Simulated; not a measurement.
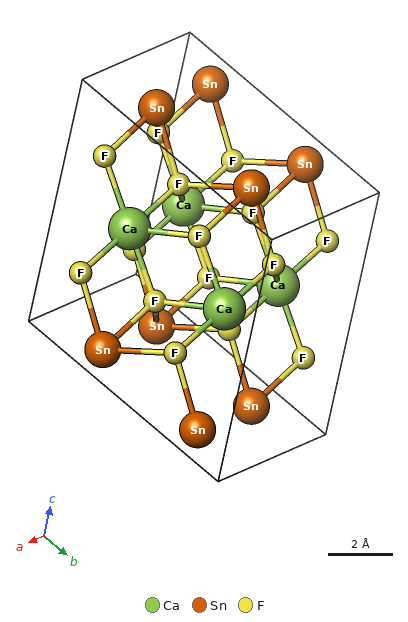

*The input geometry (ball-and-stick view of the cell of the calculation, seen slightly off an axis). An atom can appear more than once, as a periodic image.*

## Run report: Ca4Sn4F15 (charge +1), geometry relaxation (part 1 of 3)

- system: Ca4Sn4F15 (defect cell, 23 atoms in the cell, total charge +1)
- method: DFT PBE+D3(BJ), scalar-relativistic, plane waves, PAW, no spin polarisation

The structure derives from a Materials Project entry. It belongs to a series of runs on one base structure; here: F vacancy after atom 12 has jumped, atoms relaxed.

Input file
```yaml
crystal:
  lattice:
    - [0.0, -7.9725594872, 0.0]
    - [-7.9725594872, 0.0, 0.0]
    - [3.9862797436, 3.9862797436, -5.732187226]
  atoms:
    - { symbol: Ca, position: [0.25, 0.25, 0.5] }
    - { symbol: Ca, position: [0.75, 0.25, 0.5] }
    - { symbol: Ca, position: [0.25, 0.75, 0.5] }
    - { symbol: Ca, position: [0.75, 0.75, 0.5] }
    - { symbol: Sn, position: [0.25, 0.25, 0.0] }
    - { symbol: Sn, position: [0.75, 0.25, 0.0] }
    - { symbol: Sn, position: [0.25, 0.75, 0.0] }
    - { symbol: Sn, position: [0.75, 0.75, 0.0] }
    - { symbol: F, position: [0.367384816, 0.117384816, 0.7347696321] }
    - { symbol: F, position: [0.867384816, 0.617384816, 0.7347696321] }
    - { symbol: F, position: [0.367384816, 0.617384816, 0.7347696321] }
    - { symbol: F, position: [0.867384816, 1.117384816, 0.7347696321] }
    - { symbol: F, position: [0.132615184, 0.882615184, 0.2652303679] }
    - { symbol: F, position: [0.632615184, 0.382615184, 0.2652303679] }
    - { symbol: F, position: [0.132615184, 0.382615184, 0.2652303679] }
    - { symbol: F, position: [0.882615184, 0.132615184, 0.2652303679] }
    - { symbol: F, position: [0.382615184, 0.132615184, 0.2652303679] }
    - { symbol: F, position: [0.882615184, 0.632615184, 0.2652303679] }
    - { symbol: F, position: [0.382615184, 0.632615184, 0.2652303679] }
    - { symbol: F, position: [0.117384816, 0.367384816, 0.7347696321] }
    - { symbol: F, position: [0.617384816, 0.367384816, 0.7347696321] }
    - { symbol: F, position: [0.117384816, 0.867384816, 0.7347696321] }
    - { symbol: F, position: [0.617384816, 0.867384816, 0.7347696321] }
total_charge: 1
basis:
  ecutwfc: 420
kpoints:
  mp_grid: { grid: [4, 4, 4] }
hamiltonian:
  xc: pbe
  dispersion: d3bj
scf:
  occupations: { method: gaussian, width: 0.05 }
output:
  forces: true
  stress: true
  eigenvalues: true
  write_density: true
  write_potential: true
  elf: true
  volumetric_format: npy
relax:
  adjacent_minimum: "off"
  f_tol: 0.02
  max_steps: 50
```

Hardware: 4 threads of Arm Neoverse N1, 16 GiB of memory available, shared host.

Command:
```bash
dft run input.yaml --threads 4 --pin off --max-ram 9216MiB --backend cpu --events-out ev --progress --plain --runs-dir out
```

What the program printed
```
Warning: output.stress: scf.convergence.dr2_threshold = 1e-7 eV (the SCF's general default) is looser than the 2.3e-9 eV advised for a printed stress (1e-10 eV for each atom of the cell: 23). What an SCF threshold leaves in a stress goes as its square root, and in the free energy as the threshold itself, and one threshold admits the most on a small cell: of the crystals measured, under no hybrid functional and no lock of the moments, on runs that ended without the residual-converged pass, on stresses that held no estimate of that error, the worst erred by over 100 MPa in a component at 1e-7 eV an atom and by under 5 at 1e-10. Every solve of this run answers to scf.convergence.dr2_threshold, and the tensor of one is reported: a single SCF on the reported geometry and on this run's grids (its basis.xc_grid and basis.ecutrho_ratio typed), with scf.convergence.dr2_threshold at 2.3e-9 eV or tighter, prints it and tightens no other solve. Else set scf.convergence.dr2_threshold to 2.3e-9 eV or tighter. The threshold is an SCF's pass mark: one that does not reach it within its budget of iterations ends unconverged, or closes short of it on a stop that the run arms, and scf.convergence.dr2_threshold's page says what that costs each kind of run
Engine: dft, aarch64-unknown-linux-gnu
Pseudopotentials: kind: paw
Pseudopotential: Ca, paw, valence charge 10, recommended cutoff 420 eV (normal), Ca.paw
Pseudopotential: Sn, paw, valence charge 14, recommended cutoff 420 eV (normal), Sn.paw
Pseudopotential: F, paw, valence charge 7, recommended cutoff 420 eV (normal), F.paw
Functional definition: PBE
  parameter kappa = 0.804
  parameter beta = 0.06672455060314922
  exchange = pbe_x(kappa = kappa, mu = beta*pi^2/3)
  correlation = pbe_c(beta = beta)
Crystal: 23 atoms, lattice volume = 364.348 Å³
Basis set: ecut = 420 eV, 7159 PW (Γ), exchange–correlation on 108×108×108 points (8 copies of the dense FFT grid, shifted against one another)
Bands: 123, of which v1, the nominal top of the filled ones, is band 100 counted from 1 (99 counted from 0)
Symmetry: 4 space group operations
Space group: Imm2 (ITA 44), of the structure as read, at distance tolerance 7.1e-5 Å
k-points: 18 of 64 (time reversal used)
Non-local potential: Ca, projectors of the file, l = 0: 3, l = 1: 2, l = 2: 2
Non-local potential: Sn, projectors of the file, l = 0: 2, l = 1: 2, l = 2: 2, l = 3: 2
Non-local potential: F, projectors of the file, l = 0: 2, l = 1: 2, l = 2: 1
PAW form: soft (Blöchl's): semilocal exchange-correlation on the pseudo side does not see the compensation charge
PAW one-centre angular grid: Ca, 110 points (default); XC on 64 Gauss nodes
PAW one-centre angular grid: Sn, 590 points (default); XC on 64 Gauss nodes
PAW one-centre angular grid: F, 110 points (default); XC on 64 Gauss nodes
Initial density: superposition of atomic densities (neutral atoms scaled as one to the charged cell's electrons: chi_scale 0, normalization atom), corrected by the library's trained network
Initial wavefunctions: pseudopotential atomic-orbital guess
Functional: x = pbe(κ = 0.804, μ = 0.2195149727645171), c = pbe(β = 0.06672455060314922)
SCF iter   1: F=—  HF=-43527.592041 eV  |F-HF|=—  |Δ(HF+E_count)|=         —  Δρ=1.65e-2  dr2=1.12e0  ethr=1.77e-3  ⟨swp⟩=7.0  Hψ=9221  notcnv=0  defer=184
preconditioner: auto → Resta (q_TF=auto, 2.469 Å⁻¹)  ε∞=3.3  [insulator: Δε(μ)=2.538 eV  Ē_g=17.877 eV  σ=0.050 eV  W_gap=1.00  n_scr=96 (ndim 8)  ℏωp=27.0 eV  f_vac=0.115  D(μ)=0.00/eV (n_scr^D=0)  ε∞_Penn≈3.3]
SCF iter   2: F=—  HF=-43527.286569 eV  |F-HF|=—  |Δ(HF+E_count)|=   3.05e-1  Δρ=5.75e-3  dr2=2.27e-1  ethr=5.60e-4  ⟨swp⟩=2.0  Hψ=3445  notcnv=0  defer=297
SCF iter   3: F=—  HF=-43527.236710 eV  |F-HF|=—  |Δ(HF+E_count)|=   4.99e-2  Δρ=2.62e-3  dr2=8.12e-2  ethr=1.14e-4  ⟨swp⟩=2.2  Hψ=2878  notcnv=0  defer=297
SCF iter   4: F=—  HF=-43527.220951 eV  |F-HF|=—  |Δ(HF+E_count)|=   1.58e-2  Δρ=8.16e-4  dr2=3.82e-3  ethr=4.06e-5  ⟨swp⟩=2.2  Hψ=3322  notcnv=0  defer=297
SCF iter   5: F=—  HF=-43527.224817 eV  |F-HF|=—  |Δ(HF+E_count)|=   3.87e-3  Δρ=3.96e-4  dr2=5.31e-4  ethr=1.91e-6  ⟨swp⟩=2.2  Hψ=3894  notcnv=0  defer=288
SCF iter   6: F=—  HF=-43527.225406 eV  |F-HF|=—  |Δ(HF+E_count)|=   5.89e-4  Δρ=3.85e-4  dr2=3.42e-4  ethr=2.65e-7  ⟨swp⟩=2.0  Hψ=3643  notcnv=0  defer=288
SCF iter   7: F=—  HF=-43527.225392 eV  |F-HF|=—  |Δ(HF+E_count)|=   1.37e-5  Δρ=6.80e-5  dr2=1.79e-5  ethr=1.71e-7  ⟨swp⟩=2.0  Hψ=3643  notcnv=0  defer=288
SCF iter   8: F=-43527.225412 eV  HF=-43527.225411 eV  |F-HF|=9.18e-7  |Δ(HF+E_count)|=   1.86e-5  Δρ=2.15e-5  dr2=1.85e-6  ethr=5.00e-9  ⟨swp⟩=20.9  Hψ=25028  notcnv=0
SCF 1 converged in 8 iterations: F = -43527.225412 eV  dr2 = 1.85e-6
  greatest PAW one-centre occupation: 0.995 electrons in one spin orbital (limit 2), on the Ca atom at site 2 (counted from 0), in its partial waves of l = 0
relax step   1: F+E_penalty+E_count = -43527.22541175 eV  Δ(F+E_penalty+E_count) = +0.000e0 eV  max|allowed force component| = 1.008e0 eV/Å  Δτ_max = 0.0000 Å  (8 SCF iters, dr2 threshold 1.00e-5 eV, accepted)
Initial density: handed on by an earlier stage of this run
Initial wavefunctions: those handed on with the density
iter 1 solved again at ethr=5.79e-4 eV; its pass at ethr=3.10e-3 eV (dr2=1.16e0 eV) is discarded
SCF iter   1: F=—  HF=-43528.081348 eV  |F-HF|=—  |Δ(HF+E_count)|=         —  Δρ=1.74e-2  dr2=1.16e0  ethr=5.79e-4  ⟨swp⟩=1.0  Hψ=8779  notcnv=0  defer=281
preconditioner: auto → Resta (q_TF=auto, 2.469 Å⁻¹)  ε∞=3.3  [insulator: Δε(μ)=2.816 eV  Ē_g=17.815 eV  σ=0.050 eV  W_gap=1.00  n_scr=96 (ndim 8)  ℏωp=27.0 eV  f_vac=0.140  D(μ)=0.00/eV (n_scr^D=0)  ε∞_Penn≈3.3]
SCF iter   2: F=—  HF=-43527.746105 eV  |F-HF|=—  |Δ(HF+E_count)|=   3.35e-1  Δρ=7.12e-3  dr2=1.52e-1  ethr=5.79e-4  ⟨swp⟩=2.8  Hψ=3484  notcnv=0  defer=281
SCF iter   3: F=—  HF=-43527.709537 eV  |F-HF|=—  |Δ(HF+E_count)|=   3.66e-2  Δρ=2.60e-3  dr2=1.67e-2  ethr=7.60e-5  ⟨swp⟩=2.2  Hψ=3814  notcnv=0  defer=306
SCF iter   4: F=—  HF=-43527.708899 eV  |F-HF|=—  |Δ(HF+E_count)|=   6.38e-4  Δρ=1.18e-3  dr2=3.54e-3  ethr=8.34e-6  ⟨swp⟩=2.0  Hψ=3684  notcnv=0  defer=306
SCF iter   5: F=—  HF=-43527.708621 eV  |F-HF|=—  |Δ(HF+E_count)|=   2.78e-4  Δρ=2.39e-4  dr2=2.03e-4  ethr=1.77e-6  ⟨swp⟩=2.0  Hψ=3747  notcnv=0  defer=306
SCF iter   6: F=—  HF=-43527.708748 eV  |F-HF|=—  |Δ(HF+E_count)|=   1.27e-4  Δρ=1.23e-4  dr2=3.91e-5  ethr=1.01e-7  ⟨swp⟩=2.1  Hψ=3428  notcnv=0  defer=306
SCF iter   7: F=-43527.708765 eV  HF=-43527.708763 eV  |F-HF|=1.76e-6  |Δ(HF+E_count)|=   1.50e-5  Δρ=5.57e-5  dr2=8.16e-6  ethr=1.96e-8  ⟨swp⟩=18.6  Hψ=22829  notcnv=0
SCF 2 converged in 7 iterations: F = -43527.708765 eV  dr2 = 8.16e-6
  greatest PAW one-centre occupation: 0.995 electrons in one spin orbital (limit 2), on the Ca atom at site 3 (counted from 0), in its partial waves of l = 0
relax step   2: F+E_penalty+E_count = -43527.70876466 eV  Δ(F+E_penalty+E_count) = -4.834e-1 eV  max|allowed force component| = 4.702e-1 eV/Å  Δτ_max = 0.1950 Å  (7 SCF iters, dr2 threshold 6.34e-5 eV, accepted)
iter 1 solved again at ethr=2.31e-4 eV; its pass at ethr=3.10e-3 eV (dr2=4.62e-1 eV) is discarded
SCF iter   1: F=—  HF=-43527.973427 eV  |F-HF|=—  |Δ(HF+E_count)|=         —  Δρ=1.17e-2  dr2=4.70e-1  ethr=2.31e-4  ⟨swp⟩=1.1  Hψ=7099  notcnv=0  defer=308
preconditioner: auto → Resta (q_TF=auto, 2.469 Å⁻¹)  ε∞=3.3  [insulator: Δε(μ)=2.844 eV  Ē_g=17.797 eV  σ=0.050 eV  W_gap=1.00  n_scr=96 (ndim 8)  ℏωp=27.0 eV  f_vac=0.137  D(μ)=0.00/eV (n_scr^D=0)  ε∞_Penn≈3.3]
SCF iter   2: F=—  HF=-43527.854989 eV  |F-HF|=—  |Δ(HF+E_count)|=   1.18e-1  Δρ=4.75e-3  dr2=4.65e-2  ethr=2.31e-4  ⟨swp⟩=3.0  Hψ=3570  notcnv=0  defer=308
SCF iter   3: F=—  HF=-43527.847584 eV  |F-HF|=—  |Δ(HF+E_count)|=   7.41e-3  Δρ=1.69e-3  dr2=5.99e-3  ethr=2.33e-5  ⟨swp⟩=2.2  Hψ=3610  notcnv=0  defer=308
SCF iter   4: F=—  HF=-43527.847953 eV  |F-HF|=—  |Δ(HF+E_count)|=   3.69e-4  Δρ=7.05e-4  dr2=1.53e-3  ethr=3.00e-6  ⟨swp⟩=2.0  Hψ=3847  notcnv=0  defer=308
SCF iter   5: F=—  HF=-43527.847837 eV  |F-HF|=—  |Δ(HF+E_count)|=   1.16e-4  Δρ=1.83e-4  dr2=1.56e-4  ethr=7.67e-7  ⟨swp⟩=2.0  Hψ=3729  notcnv=0  defer=308
SCF iter   6: F=—  HF=-43527.847853 eV  |F-HF|=—  |Δ(HF+E_count)|=   1.64e-5  Δρ=1.08e-4  dr2=2.84e-5  ethr=7.81e-8  ⟨swp⟩=2.0  Hψ=3556  notcnv=0  defer=308
SCF iter   7: F=-43527.847856 eV  HF=-43527.847853 eV  |F-HF|=2.32e-6  |Δ(HF+E_count)|=   4.96e-7  Δρ=4.06e-5  dr2=4.15e-6  ethr=6.91e-9  ⟨swp⟩=18.4  Hψ=22782  notcnv=0
SCF 3 converged in 7 iterations: F = -43527.847856 eV  dr2 = 4.15e-6
relax step   3: F+E_penalty+E_count = -43527.84785579 eV  Δ(F+E_penalty+E_count) = -1.391e-1 eV  max|allowed force component| = 2.702e-1 eV/Å  Δτ_max = 0.2000 Å  (7 SCF iters, dr2 threshold 1.38e-5 eV, accepted)
SCF iter   1: F=—  HF=-43527.921736 eV  |F-HF|=—  |Δ(HF+E_count)|=         —  Δρ=6.76e-3  dr2=1.02e-1  ethr=9.43e-4  ⟨swp⟩=4.0  Hψ=4328  notcnv=0  defer=306
preconditioner: auto → Resta (q_TF=auto, 2.469 Å⁻¹)  ε∞=3.3  [insulator: Δε(μ)=2.882 eV  Ē_g=17.843 eV  σ=0.050 eV  W_gap=1.00  n_scr=96 (ndim 8)  ℏωp=27.0 eV  f_vac=0.136  D(μ)=0.00/eV (n_scr^D=0)  ε∞_Penn≈3.3]
SCF iter   2: F=—  HF=-43527.901260 eV  |F-HF|=—  |Δ(HF+E_count)|=   2.05e-2  Δρ=3.14e-3  dr2=1.51e-2  ethr=5.10e-5  ⟨swp⟩=2.2  Hψ=4007  notcnv=0  defer=306
SCF iter   3: F=—  HF=-43527.900316 eV  |F-HF|=—  |Δ(HF+E_count)|=   9.44e-4  Δρ=1.25e-3  dr2=3.54e-3  ethr=7.54e-6  ⟨swp⟩=2.0  Hψ=3618  notcnv=0  defer=306
SCF iter   4: F=—  HF=-43527.900041 eV  |F-HF|=—  |Δ(HF+E_count)|=   2.75e-4  Δρ=3.69e-4  dr2=3.51e-4  ethr=1.77e-6  ⟨swp⟩=2.0  Hψ=3540  notcnv=0  defer=306
SCF iter   5: F=—  HF=-43527.900116 eV  |F-HF|=—  |Δ(HF+E_count)|=   7.53e-5  Δρ=9.19e-5  dr2=3.48e-5  ethr=1.76e-7  ⟨swp⟩=2.0  Hψ=3330  notcnv=0  defer=306
SCF iter   6: F=-43527.900125 eV  HF=-43527.900127 eV  |F-HF|=2.44e-6  |Δ(HF+E_count)|=   1.13e-5  Δρ=5.87e-5  dr2=8.54e-6  ethr=7.95e-9  ⟨swp⟩=18.1  Hψ=22649  notcnv=0
SCF 4 converged in 6 iterations: F = -43527.900125 eV  dr2 = 8.54e-6
relax step   4: F+E_penalty+E_count = -43527.90012495 eV  Δ(F+E_penalty+E_count) = -5.227e-2 eV  max|allowed force component| = 1.424e-1 eV/Å  Δτ_max = 0.1166 Å  (6 SCF iters, dr2 threshold 1.59e-5 eV, accepted)
SCF iter   1: F=—  HF=-43527.959250 eV  |F-HF|=—  |Δ(HF+E_count)|=         —  Δρ=8.34e-3  dr2=1.36e-1  ethr=8.53e-4  ⟨swp⟩=4.6  Hψ=5363  notcnv=0  defer=286
preconditioner: auto → Resta (q_TF=auto, 2.469 Å⁻¹)  ε∞=3.3  [insulator: Δε(μ)=2.930 eV  Ē_g=17.884 eV  σ=0.050 eV  W_gap=1.00  n_scr=96 (ndim 8)  ℏωp=27.0 eV  f_vac=0.134  D(μ)=0.00/eV (n_scr^D=0)  ε∞_Penn≈3.3]
SCF iter   2: F=—  HF=-43527.932064 eV  |F-HF|=—  |Δ(HF+E_count)|=   2.72e-2  Δρ=3.91e-3  dr2=2.44e-2  ethr=6.81e-5  ⟨swp⟩=2.4  Hψ=3815  notcnv=0  defer=310
SCF iter   3: F=—  HF=-43527.931014 eV  |F-HF|=—  |Δ(HF+E_count)|=   1.05e-3  Δρ=1.41e-3  dr2=4.85e-3  ethr=1.22e-5  ⟨swp⟩=2.1  Hψ=3653  notcnv=0  defer=310
SCF iter   4: F=—  HF=-43527.930289 eV  |F-HF|=—  |Δ(HF+E_count)|=   7.25e-4  Δρ=4.21e-4  dr2=5.65e-4  ethr=2.43e-6  ⟨swp⟩=2.0  Hψ=3610  notcnv=0  defer=310
SCF iter   5: F=—  HF=-43527.930370 eV  |F-HF|=—  |Δ(HF+E_count)|=   8.11e-5  Δρ=1.15e-4  dr2=5.92e-5  ethr=2.82e-7  ⟨swp⟩=2.0  Hψ=3608  notcnv=0  defer=310
SCF iter   6: F=—  HF=-43527.930391 eV  |F-HF|=—  |Δ(HF+E_count)|=   2.11e-5  Δρ=7.46e-5  dr2=1.36e-5  ethr=2.96e-8  ⟨swp⟩=2.0  Hψ=3567  notcnv=0  defer=310
SCF iter   7: F=-43527.930394 eV  HF=-43527.930393 eV  |F-HF|=6.22e-7  |Δ(HF+E_count)|=   2.41e-6  Δρ=2.71e-5  dr2=2.11e-6  ethr=2.82e-9  ⟨swp⟩=18.6  Hψ=22122  notcnv=0
SCF 5 converged in 7 iterations: F = -43527.930394 eV  dr2 = 2.11e-6
relax step   5: F+E_penalty+E_count = -43527.93039406 eV  Δ(F+E_penalty+E_count) = -3.027e-2 eV  max|allowed force component| = 9.303e-2 eV/Å  Δτ_max = 0.2000 Å  (7 SCF iters, dr2 threshold 5.64e-6 eV, accepted)
SCF iter   1: F=—  HF=-43527.969224 eV  |F-HF|=—  |Δ(HF+E_count)|=         —  Δρ=7.93e-3  dr2=1.14e-1  ethr=6.53e-4  ⟨swp⟩=4.2  Hψ=5546  notcnv=0  defer=299
preconditioner: auto → Resta (q_TF=auto, 2.469 Å⁻¹)  ε∞=3.3  [insulator: Δε(μ)=3.032 eV  Ē_g=17.910 eV  σ=0.050 eV  W_gap=1.00  n_scr=96 (ndim 8)  ℏωp=27.0 eV  f_vac=0.134  D(μ)=0.00/eV (n_scr^D=0)  ε∞_Penn≈3.3]
SCF iter   2: F=—  HF=-43527.943416 eV  |F-HF|=—  |Δ(HF+E_count)|=   2.58e-2  Δρ=3.74e-3  dr2=2.21e-2  ethr=5.71e-5  ⟨swp⟩=2.0  Hψ=4058  notcnv=0  defer=312
SCF iter   3: F=—  HF=-43527.942141 eV  |F-HF|=—  |Δ(HF+E_count)|=   1.28e-3  Δρ=1.37e-3  dr2=5.27e-3  ethr=1.10e-5  ⟨swp⟩=2.1  Hψ=3494  notcnv=0  defer=312
SCF iter   4: F=—  HF=-43527.941514 eV  |F-HF|=—  |Δ(HF+E_count)|=   6.27e-4  Δρ=4.18e-4  dr2=5.91e-4  ethr=2.64e-6  ⟨swp⟩=2.0  Hψ=3440  notcnv=0  defer=312
SCF iter   5: F=—  HF=-43527.941385 eV  |F-HF|=—  |Δ(HF+E_count)|=   1.29e-4  Δρ=1.24e-4  dr2=6.30e-5  ethr=2.96e-7  ⟨swp⟩=2.0  Hψ=3592  notcnv=0  defer=312
SCF iter   6: F=—  HF=-43527.941403 eV  |F-HF|=—  |Δ(HF+E_count)|=   1.79e-5  Δρ=7.94e-5  dr2=1.55e-5  ethr=3.15e-8  ⟨swp⟩=2.0  Hψ=3612  notcnv=0  defer=312
SCF iter   7: F=-43527.941405 eV  HF=-43527.941404 eV  |F-HF|=1.01e-6  |Δ(HF+E_count)|=   1.33e-6  Δρ=2.46e-5  dr2=1.59e-6  ethr=1.20e-9  ⟨swp⟩=16.4  Hψ=19783  notcnv=0
SCF 6 converged in 7 iterations: F = -43527.941405 eV  dr2 = 1.59e-6
relax step   6: F+E_penalty+E_count = -43527.94140526 eV  Δ(F+E_penalty+E_count) = -1.101e-2 eV  max|allowed force component| = 1.608e-1 eV/Å  Δτ_max = 0.2000 Å  (7 SCF iters, dr2 threshold 2.41e-6 eV, accepted)
```

Run time: the PBE+D3(BJ) relaxation behind this (23 atoms in its input) needed 7 min on 4 threads of Arm Neoverse N1. The machine was shared, and the program was a development build.
